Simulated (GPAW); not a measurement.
# Li K-edge XANES of LiPd (P-6m2)

What does one-electron theory with a core hole give for the Li K edge of LiPd (P-6m2)?

Method: X-ray absorption from dipole matrix elements to empty bands, plane-wave PAW LDA, in GPAW 26.7.0.

**1. Starting point**

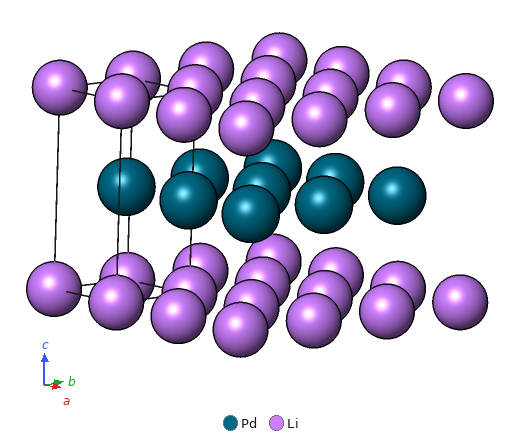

Start, viewed slightly off an axis; palladium blue, lithium purple. 3×3×1 cells are drawn. Some periodic images of atoms are drawn too.

As a file:

```cif
data_structure
_symmetry_space_group_name_H-M 'P-6m2'
_symmetry_Int_Tables_number 187
_cell_length_a 2.7673
_cell_length_b 2.7673
_cell_length_c 4.1306
_cell_angle_alpha 90.000
_cell_angle_beta 90.000
_cell_angle_gamma 120.000
_cell_volume 27.39
loop_
_atom_site_label
_atom_site_type_symbol
_atom_site_symmetry_multiplicity
_atom_site_Wyckoff_symbol
_atom_site_fract_x
_atom_site_fract_y
_atom_site_fract_z
_atom_site_occupancy
Pd1 Pd 1 b 0.00000 0.00000 0.50000 1
Li1 Li 1 e 0.66667 0.33333 0.00000 1
```

**2. The field without a hole**

A plain self-consistent run shows whether there is a gap, which decides the set-up of the core-hole run.

Input file scf.py:

```python
import numpy as np
from ase import Atoms
from ase.parallel import parprint, paropen
from gpaw import GPAW, PW, FermiDirac, Mixer, MixerDif, setup_paths
from gpaw.test import gen
setup_paths.insert(0, '.')
gen('Li', name='nch1s', xcname='LDA', corehole=(1, 0, 0), write_xml=True)
from gpaw.mpi import world
world.barrier()

atoms = Atoms('PdLi',
    cell=[[2.7673, 0, 0],
     [-1.38365, 2.3965521, 0],
     [0, 0, 4.1306]],
    scaled_positions=[[0.33333333, 0.66666667, 0.5],
     [0, 0, 0]],
    pbc=True)
atoms.calc = calc = GPAW(legacy_gpaw=True, mode=PW(500, force_complex_dtype=True), xc='LDA', setups={1: 'nch1s'},
    kpts={'size': (10, 10, 6), 'gamma': True}, occupations=FermiDirac(0.05),
    charge=0, mixer=Mixer(0.1, 5, 50), maxiter=150,
    convergence={'density': 0.0001, 'eigenstates': 1e-6}, txt='scf.txt')
energy = atoms.get_potential_energy() + calc.get_reference_energy()
ef = calc.get_fermi_level()
out = dict(energy=energy, fermi=ef, forces=atoms.get_forces().tolist())
parprint(f'all-electron energy {energy:.4f} eV, Fermi level {ef:.4f} eV')
ev = np.array([[calc.get_eigenvalues(k, s) for k in range(len(calc.get_ibz_k_points()))] for s in range(calc.get_number_of_spins())])
out['homo'], out['lumo'], out['counts'] = ev[ev < ef].max(), ev[ev > ef].min(), sorted(set((ev < ef).sum((0, 2)).tolist()))
out['filled'] = (ev[:, 0] < ef).sum(1).tolist()
import json
with paropen('out.json', 'w') as f:
    json.dump(out, f)
```

Launch:

```sh
> OMP_NUM_THREADS=1 mpirun -n 4 gpaw python scf.py
```

Numbers of over 12 decimals in the logs are rounded to 6 here.

The log of the run:

```text
Input parameters:
  convergence: {density: 0.0001,
                eigenstates: 1e-06}
  kpts: {gamma: True,
         size: (10, 10, 6)}
  maxiter: 150
  mixer: {backend: pulay,
          beta: 0.1,
          method: separate,
          nmaxold: 5,
          weight: 50}
  mode: {ecut: 500.0,
         force_complex_dtype: True,
         name: pw}
  occupations: {fixmagmom: False,
                name: fermi-dirac,
                width: 0.05}
  setups: {1: nch1s}

Initialize ...

[... PAW data sets ...]

Reference energy: -137297.686902  # eV

Spin-paired calculation

[... convergence settings ...]
Symmetries present (total): 12
  [... symmetry matrices ...]

600 k-points: 10 x 10 x 6 Monkhorst-Pack grid + [1/20,1/20,1/12]
56 k-points in the irreducible part of the Brillouin zone
       k-points in crystal coordinates                weights
   0:     0.00000000    0.00000000    0.00000000          1/600
   1:     0.00000000    0.00000000    0.16666667          2/600
   2:     0.00000000    0.00000000    0.33333333          2/600
   3:     0.00000000    0.00000000    0.50000000          1/600
   4:     0.10000000    0.00000000    0.00000000          6/600
   5:     0.10000000    0.00000000    0.16666667         12/600
   6:     0.10000000    0.00000000    0.33333333         12/600
   7:     0.10000000    0.00000000    0.50000000          6/600
   8:     0.20000000   -0.10000000    0.00000000          6/600
   9:     0.20000000   -0.10000000    0.16666667         12/600
          ...
  55:     0.50000000    0.50000000    0.50000000          3/600

Wave functions: Plane wave expansion
  Cutoff energy: 500.000 eV
  Number of coefficients (min, max): 675, 717
  Pulay-stress correction: 0.000000 eV/Ang^3 (de/decut=0.000000)
  Using FFTW library
  Wavefunction extrapolation:
    Improved wavefunction reuse through dual PAW basis

Occupation numbers: Fermi-Dirac:
  width: 0.0500  # eV

Eigensolver
   Davidson(niter=2)

Densities:
  Coarse grid: 15*15*24 grid
  Fine grid: 30*30*48 grid
  Total Charge: 0.000000

Density mixing:
  Method: separate
  Backend: pulay
  Linear mixing parameter: 0.1
  old densities: 5
  Width of damping distribution: 1.1
  Damping of long wavelength oscillations: 50

[... Hamiltonian set-up ...]
Number of atoms: 2
Number of atomic orbitals: 16
Number of bands in calculation: 15
Number of valence electrons: 17
Bands to converge: occupied

... initialized

Initializing position-dependent things.

Density initialized from atomic densities
Creating initial wave functions:
  15 bands from LCAO basis set

        Pd

       Li

Atomic positions and initial magnetic moments

Positions:
   0 Pd    -0.000000    1.597701    2.065300    ( 0.0000,  0.0000,  0.0000)
   1 Li     0.000000    0.000000    0.000000    ( 0.0000,  0.0000,  0.0000)

Unit cell:
           periodic     x           y           z      points  spacing
  1. axis:    yes    2.767300    0.000000    0.000000    15     0.1598
  2. axis:    yes   -1.383650    2.396552    0.000000    15     0.1598
  3. axis:    yes    0.000000    0.000000    4.130600    24     0.1721

  Lengths:   2.767300   2.767300   4.130600
  Angles:   90.000000  90.000000 120.000000

Effective grid spacing dv^(1/3) = 0.1718

iter:   1   -11.725599
iter:   2    -9.005704   -1.08  -0.90
iter:   3    -8.158311   -0.86  -1.16
iter:   4    -8.128974   -3.05  -1.69
iter:   5    -8.091476   -2.52  -1.72
iter:   6    -8.086863   -2.84  -2.28
iter:   7    -8.086514c  -3.88  -2.57
iter:   8    -8.086221c  -3.66  -2.59
iter:   9    -8.084538c  -3.79  -2.47
iter:  10    -8.084528c  -4.82  -3.13
iter:  11    -8.084694c  -4.53  -3.17
iter:  12    -8.084532c  -5.25  -3.17
iter:  13    -8.084526c  -5.90  -3.32
iter:  14    -8.084547c  -5.78  -3.39
iter:  15    -8.084548c  -5.99  -3.49
iter:  16    -8.084546c  -6.28c -3.61
iter:  17    -8.084539c  -6.78c -3.65
iter:  18    -8.084536c  -6.73c -3.73
iter:  19    -8.084541c  -6.97c -3.90
iter:  20    -8.084541c  -7.81c -4.42c

Converged after 20 iterations.

Dipole moment: (-2.725409, 1.573515, 0.000000) |e|*Ang

Energy contributions relative to reference atoms: (reference = -137297.686902)

Kinetic:         -2.636765
Potential:       -1.350832
External:        +0.000000
XC:              -3.899448
Entropy (-ST):   -0.009670
Local:           -0.192660
SIC:             +0.000000
--------------------------
Free energy:     -8.089376
Extrapolated:    -8.084541

Showing only first 2 kpts
 Kpt  Band  Eigenvalues  Occupancy
  0     6      2.91909    2.00000
  0     7      4.46890    2.00000
  0     8      4.46890    2.00000
  0     9      6.75149    0.00000

  1     6      2.92268    2.00000
  1     7      4.45533    2.00000
  1     8      4.45533    2.00000
  1     9      6.00746    0.00019

Fermi level: 5.54520

No gap
No difference between direct/indirect transitions

Forces in eV/Ang:
  0 Pd    0.00000    0.00000    0.00000
  1 Li    0.00000   -0.00000    0.00000
Scalar-relativistic atomic LDA calculation for Li (Lithium, Z=3)
Core hole in 1s state (1s occupation: 2.0)
300 radial gridpoints.
|------------------------------------------------|
|------------------------------------------------|
[... the atom generator's iteration count ...]

Energy contributions:
-------------------------
Kinetic:       +7.239206
XC:            -1.652020
Potential:    -12.922674
-------------------------
Total:         -7.335488

state      eigenvalue         ekin         rmax
-----------------------------------------------
1s^2.0 :    -1.878344     3.502985        0.365
2s^1.0 :    -0.105610     0.233235        3.124
2p^0.0 :    -0.041382     0.137004        3.898
-----------------------------------------------
(units: Bohr and Hartree)

Generating PAW setup
Kinetic energy of the core from tauc = 7.006868
Cutoffs:
rc(s)=2.000
rc(p)=2.000
rc(d)=2.000
rc(vbar)=1.800
rc(comp)=2.000
rc(nct)=2.000

Kinetic energy of the core states: 7.005971
Charge: 0.0
Core electrons: 2.0
Valence electrons: 1.0
Pseudo-core charge: 0.168869
Shape function alpha=2.500
Pseudo-electron charge 1.164086
state    eigenvalue         norm
--------------------------------
2s(1) :    -0.105610     0.995217
*s    :     0.894390
2p(0) :    -0.041382     0.995581
*p    :     0.958618
*d    :     0.000000
--------------------------------

Diagonalizing with gridspacing h=0.050

state   all-electron     PAW
-------------------------------
2s:      -0.105610    -0.105589
2p:      -0.041382    -0.041286
*d:                    0.026692
*f:                    0.061621
-------------------------------
all-electron energy -137305.7714 eV, Fermi level 5.5452 eV
```

Elapsed: 13 s, on 4 MPI ranks of Intel Xeon Platinum 8488C (Sapphire Rapids), shared host; peak memory 0.17 GiB.

The mesh shows no gap, so the system is treated as a metal and the core electron is put at the Fermi level (neutral cell).

**3. Spectrum without a core hole, Li atom 2**

This cheap baseline ignores the attraction of the hole: it shows the absorber's empty states as they are in the ground state. The data set with a hole of occupation 0 only carries the core orbital.

The absorber has 6 Pd at 2.61 Å and 6 Li at 2.77 Å (anticuboctahedral, as in hcp, site symmetry -6m2).

Input file xas.py:

```python
import numpy as np
from ase import Atoms
from ase.parallel import parprint, paropen
from gpaw import GPAW, PW, FermiDirac, Mixer, MixerDif, setup_paths
from gpaw.test import gen
setup_paths.insert(0, '.')
gen('Li', name='nch1s', xcname='LDA', corehole=(1, 0, 0), write_xml=True)
from gpaw.mpi import world
world.barrier()

atoms = Atoms('PdLi',
    cell=[[2.7673, 0, 0],
     [-1.38365, 2.3965521, 0],
     [0, 0, 4.1306]],
    scaled_positions=[[0.33333333, 0.66666667, 0.5],
     [0, 0, 0]],
    pbc=True)
atoms.calc = calc = GPAW(legacy_gpaw=True, mode=PW(500, force_complex_dtype=True), xc='LDA', setups={1: 'nch1s'},
    kpts={'size': (14, 14, 8), 'gamma': True}, occupations=FermiDirac(0.1),
    charge=0, mixer=Mixer(0.1, 5, 50), maxiter=150,
    convergence={'density': 0.0001, 'eigenstates': 1e-6}, txt='scf.txt')
energy = atoms.get_potential_energy() + calc.get_reference_energy()
ef = calc.get_fermi_level()
out = dict(energy=energy, fermi=ef, forces=atoms.get_forces().tolist())
parprint(f'all-electron energy {energy:.4f} eV, Fermi level {ef:.4f} eV')
ev = np.array([[calc.get_eigenvalues(k, s) for k in range(len(calc.get_ibz_k_points()))] for s in range(calc.get_number_of_spins())])
out['homo'], out['lumo'], out['counts'] = ev[ev < ef].max(), ev[ev > ef].min(), sorted(set((ev < ef).sum((0, 2)).tolist()))
out['filled'] = (ev[:, 0] < ef).sum(1).tolist()

from ase.units import Ha
from gpaw.xas import dipole_matrix_elements
nb = int(calc.get_number_of_electrons() / 2) + 25
top = nb
nscf = calc.fixed_density(kpts={'size': (9, 9, 6), 'gamma': True},
    convergence={'eigenstates': 1.0}, txt='nscf.txt')
nscf.diagonalize_full_hamiltonian(nbands=nb)
cell = atoms.cell.array
ops = [cell.T @ U.T @ np.linalg.inv(cell.T) for U in nscf.wfs.kd.symmetry.op_scc]
E = np.arange(-25, 34, 0.1)
fwhm = np.interp(E, [4, 25], [0.9, 3.5])
Y, X, zero, highest = 0, 0, 1e9, 1e9
for spin in range(nscf.get_number_of_spins()):
    wfs = nscf.wfs
    mine = wfs.bd.get_slice()  # this rank's bands
    A = dipole_matrix_elements(wfs.setups[1])
    eps = np.zeros((wfs.kd.nibzkpts, nb))
    d = np.zeros((3, A.shape[1], wfs.kd.nibzkpts, nb), complex)
    for kpt in wfs.kpt_u:
        if kpt.s == spin and 1 in kpt.P_ani:
            eps[kpt.k, mine] = kpt.eps_n * Ha
            d[:, :, kpt.k, mine] = (kpt.weight * wfs.nspins / 2) ** 0.5 * np.inner(A, kpt.P_ani[1])
    world.sum(eps)
    world.sum(d)
    T = np.einsum('amkn,bmkn->abkn', d, d.conj()).real
    T = sum(np.einsum('ai,ijkn,bj->abkn', R, T, R) for R in ops) / len(ops)
    empty = eps > ef
    zero, highest = min(zero, eps[empty].min()), min(highest, eps[:, top - 1].min())
    lines = [(eps, T, empty)] if spin == 0 else lines + [(eps, T, empty)]
for eps, T, empty in lines:
    f = np.einsum('aakn->akn', T).reshape(3, -1)
    x = eps.ravel() - zero
    w = np.interp(x, E, fwhm) / 2.35482
    g = np.exp(-0.5 * ((E[:, None] - x) / w) ** 2) / (w * (2 * np.pi) ** 0.5)
    Y = Y + (f * empty.ravel()) @ g.T
    X = X + (f * ~empty.ravel()) @ g.T
out.update(E=E.round(2).tolist(), xas=Y.tolist(), xes=X.tolist(), zero=zero, valid=highest - zero, nk=len(eps), nb=nb)
for i in range(0, len(E), 10):
    parprint(f'{E[i]:7.2f}', *(f'{v:10.3e}' for v in Y[:, i]))
import json
with paropen('out.json', 'w') as f:
    json.dump(out, f)
```

Launch:

```sh
> OMP_NUM_THREADS=1 mpirun -n 4 gpaw python xas.py
```

The log of the run:

```text
Input parameters:
  convergence: {density: 0.0001,
                eigenstates: 1e-06}
  kpts: {gamma: True,
         size: (14, 14, 8)}
  maxiter: 150
  mixer: {backend: pulay,
          beta: 0.1,
          method: separate,
          nmaxold: 5,
          weight: 50}
  mode: {ecut: 500.0,
         force_complex_dtype: True,
         name: pw}
  occupations: {fixmagmom: False,
                name: fermi-dirac,
[...]
*p    :     0.958618
*d    :     0.000000
--------------------------------

Diagonalizing with gridspacing h=0.050

state   all-electron     PAW
-------------------------------
2s:      -0.105610    -0.105589
2p:      -0.041382    -0.041286
*d:                    0.026692
*f:                    0.061621
-------------------------------
all-electron energy -137305.8040 eV, Fermi level 5.5661 eV
[...]
32.00  2.098e-03  2.098e-03  2.790e-03
  33.00  2.254e-03  2.254e-03  2.608e-03
[key lines of the parts left out:]
Converged after 12 iterations.
Dipole moment: (-2.723493, 1.572410, 0.000000) |e|*Ang
Free energy:     -8.125209
Fermi level: 5.56612
```

Run time: 23 s. Hardware: 4 MPI ranks; peak memory 0.23 GiB; 92 s of CPU time.

The Li K spectrum, Li atom 2, no core hole (energy from the lowest empty level; intensity scaled to a mean of 1 over the first 20 eV; polarised curves are means over the symmetry-equivalent atoms):

```csv
E (eV),isotropic,ε ⊥ c,ε ∥ c
-2.0,0.00,0.00,0.00
-0.5,0.02,0.02,0.01
1.0,0.57,0.59,0.54
2.5,0.88,0.99,0.65
4.0,0.72,0.72,0.72
5.5,0.29,0.27,0.33
7.0,0.90,0.97,0.75
8.5,0.89,0.95,0.76
10.0,0.89,0.93,0.81
11.5,1.67,1.70,1.61
13.0,1.76,1.73,1.80
14.5,1.42,1.34,1.58
16.0,1.24,1.06,1.59
17.5,1.05,0.96,1.23
19.0,0.99,1.09,0.79
20.5,0.94,1.04,0.75
22.0,0.81,0.89,0.65
23.5,0.64,0.70,0.52
25.0,0.54,0.58,0.46
26.5,0.53,0.53,0.54
28.0,0.53,0.49,0.61
29.5,0.52,0.47,0.62
31.0,0.58,0.51,0.70
```

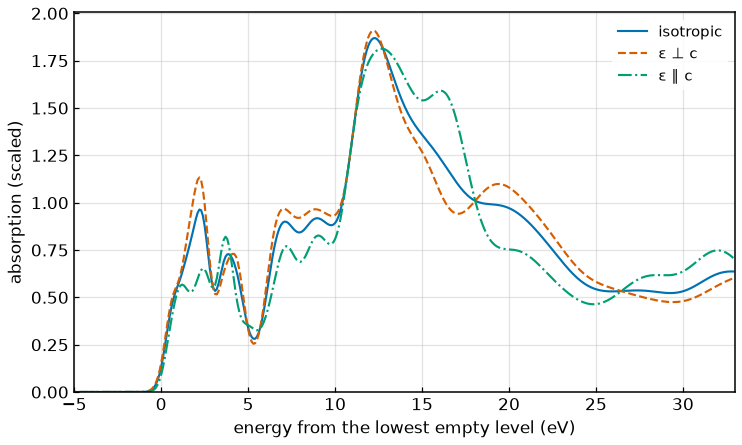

The Li K edge, Li atom 2, no core hole: main maxima at 2.2, 7.1 and 12.3 eV.

Main maxima below 24 eV (height): 2.2 eV (0.96), 3.9 eV (0.73), 7.1 eV (0.90) and 12.3 eV (1.87). A K edge sees empty p states on the absorber.

The same matrix elements for filled bands give the Li K emission of Li atom 2 (ground-state approximation; energy from the lowest empty level, largest value 1):

```csv
E (eV),emission
-24.0,0.00
-22.5,0.00
-21.0,0.00
-19.5,0.00
-18.0,0.00
-16.5,0.00
-15.0,0.00
-13.5,0.00
-12.0,0.00
-10.5,0.00
-9.0,0.00
-7.5,0.00
-6.0,0.02
-4.5,0.30
-3.0,0.96
-1.5,0.39
0.0,0.06
1.5,0.00
3.0,0.00
```

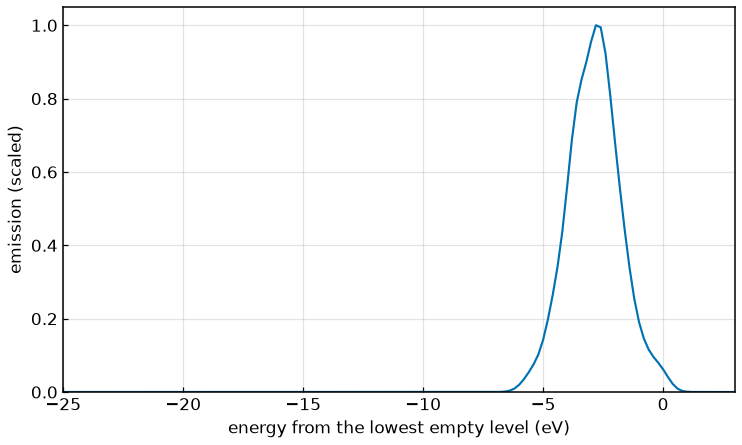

X-ray emission from the filled bands.

Emission maxima: -2.8 eV (1.00).

**4. Reference energy of the supercell**

The photon energy needs a difference of total energies, so the cell and mesh of the coming hole run are first run without a hole.

Changes to scf.py since step 2:

```diff
@@ -10,11 +10,25 @@
 
-atoms = Atoms('PdLi',
-    cell=[[2.7673, 0, 0],
-     [-1.38365, 2.3965521, 0],
-     [0, 0, 4.1306]],
-    scaled_positions=[[0.33333333, 0.66666667, 0.5],
-     [0, 0, 0]],
+atoms = Atoms('Pd8Li8',
+    cell=[[0, -4.7931042, -4.1306],
+     [0, 4.7931042, -4.1306],
+     [5.5346, 0, 4.1306]],
+    scaled_positions=[[0.58333333, 0.91666667, 0],
+     [0.08333333, 0.41666667, 0],
+     [0.83333333, 0.16666667, 0.5],
+     [0.45833333, 0.29166667, 0.25],
+     [0.20833333, 0.04166667, 0.75],
+     [0.33333333, 0.66666667, 0.5],
+     [0.95833333, 0.79166667, 0.25],
+     [0.70833333, 0.54166667, 0.75],
+     [0, 0, 0],
+     [0.5, 0.5, 0],
+     [0.25, 0.25, 0.5],
+     [0.875, 0.375, 0.25],
+     [0.625, 0.125, 0.75],
+     [0.75, 0.75, 0.5],
+     [0.375, 0.875, 0.25],
+     [0.125, 0.625, 0.75]],
     pbc=True)
-atoms.calc = calc = GPAW(legacy_gpaw=True, mode=PW(500, force_complex_dtype=True), xc='LDA', setups={1: 'nch1s'},
-    kpts={'size': (10, 10, 6), 'gamma': True}, occupations=FermiDirac(0.05),
+atoms.calc = calc = GPAW(legacy_gpaw=True, mode=PW(500, force_complex_dtype=True), xc='LDA', setups={8: 'nch1s'},
+    kpts={'size': (4, 4, 4), 'gamma': True}, occupations=FermiDirac(0.1),
     charge=0, mixer=Mixer(0.1, 5, 50), maxiter=150,
```

Launch:

```sh
> OMP_NUM_THREADS=1 mpirun -n 4 gpaw python scf.py
```

The log of the run:

```text
Input parameters:
  convergence: {density: 0.0001,
                eigenstates: 1e-06}
  kpts: {gamma: True,
         size: (4, 4, 4)}
  maxiter: 150
  mixer: {backend: pulay,
          beta: 0.1,
          method: separate,
          nmaxold: 5,
          weight: 50}
  mode: {ecut: 500.0,
         force_complex_dtype: True,
         name: pw}
  occupations: {fixmagmom: False,
                name: fermi-dirac,
[...]
<dir> UserWarning: Initial realspace grid (35,35,36) inconsistent with symmetries.
  warnings.warn(
<dir> UserWarning: Using symmetrized grid: (36,36,36).

  warnings.warn('Using symmetrized grid: ({},{},{}).\n'.format(*N_c))
<dir> UserWarning: Initial realspace grid (35,35,36) inconsistent with symmetries.
  warnings.warn(
<dir> UserWarning: Using symmetrized grid: (36,36,36).

  warnings.warn('Using symmetrized grid: ({},{},{}).\n'.format(*N_c))
all-electron energy -1098446.2327 eV, Fermi level 5.5938 eV
[key lines of the parts left out:]
Converged after 20 iterations.
Dipole moment: (0.000000, -0.683187, 0.000000) |e|*Ang
Free energy:    -64.803708
Fermi level: 5.59381
```

Elapsed: 1.8 min, on 4 MPI ranks; peak memory 0.36 GiB; 7.3 min of CPU time.

Reference energy: -1098446.233 eV with the cores included.

(Continued in part 2 of 3.)

[Banner, clock and machine lines of the logs are left out without a mark of their own.]

[Logs are printed without paths, hosts, clocks, repeated set-up lines and the standing remarks that a program may print on its own settings, such as how far it seeks lower states.]

[Hosts, paths, dates, database ids (printed as entryN), source tags and the programs' standing remarks are cut or masked in the printed files.]

[Lists of maxima count a maximum above −3 eV only where it reaches 4 % of the highest in the window and stands out from its surroundings by 2 % of it (1.5 % where it reaches 55 %); shoulders and weaker maxima are passed over, and of the rest the first, up to two pre-edge ones and the few strongest are named.]
